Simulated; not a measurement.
System: Mg₂Ti, space group R32 (No. 155).

Starting cell:
```yaml
crystal:
  lattice:
    - [2.64702, 1.52826, 5.13799]
    - [-2.64702, 1.52826, 5.13799]
    - [0.00000, -3.05652, 5.13799]
  atoms:
    - { symbol: Mg, position: [0.33148, 0.00000, 0.66852] }
    - { symbol: Mg, position: [0.00000, 0.66852, 0.33148] }
    - { symbol: Mg, position: [0.50000, 0.50000, 0.50000] }
    - { symbol: Mg, position: [0.66852, 0.33148, 0.00000] }
    - { symbol: Ti, position: [0.83242, 0.83242, 0.83242] }
    - { symbol: Ti, position: [0.16758, 0.16758, 0.16758] }
```

Computed with an electronic-structure code: several magnetic starts of one crystal ranked at fixed atoms, signs over the magnetic atoms (u up, d down); plane-wave DFT of a periodic cell. Level: PBE.

cell charge 0 e; exact exchange fraction 0; dispersion correction none; potentials PAW default; wave cutoff 420 eV; k mesh 12x12x12; k shift none; occupation rule Gaussian; occupation width 0.1 eV.

Describe the result: the energy above the lowest of each magnetic start. The cases: non-magnetic; ferromagnetic; parallel large.

Among these starts the lowest are ferromagnetic and parallel large, which are equal within what the calculation resolves; non-magnetic is 55.1 meV/atom higher. In rising order: ferromagnetic (0.0), parallel large (0.0), non-magnetic (55.1), in meV/atom. The largest site moment, in μB, is 0.000 for non-magnetic, 1.407 for ferromagnetic and 1.407 for parallel large. The final order is non-magnetic for non-magnetic, ferromagnetic for ferromagnetic and ferromagnetic for parallel large.

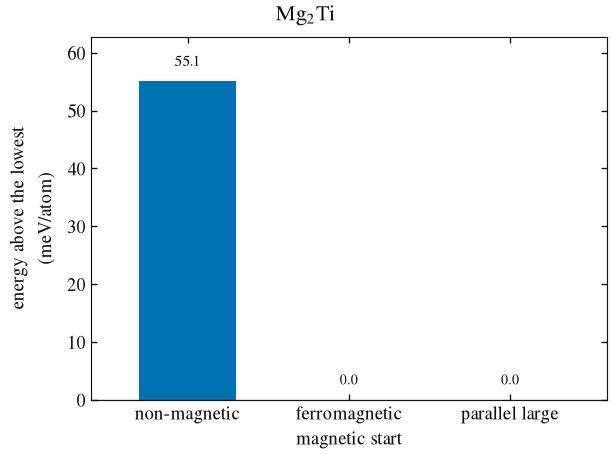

Run times: 3 timed runs behind this (PBE single point; inputs of 6 atoms) took 66 s to 4.8 min of wall time each, on one thread of Arm Neoverse V2. Launch command: `dft run input.yaml --threads 1 --pin off --max-ram 2560MiB --backend cpu --events-out ev --progress --plain --runs-dir out`. The hosts were shared, and the program was a development build.
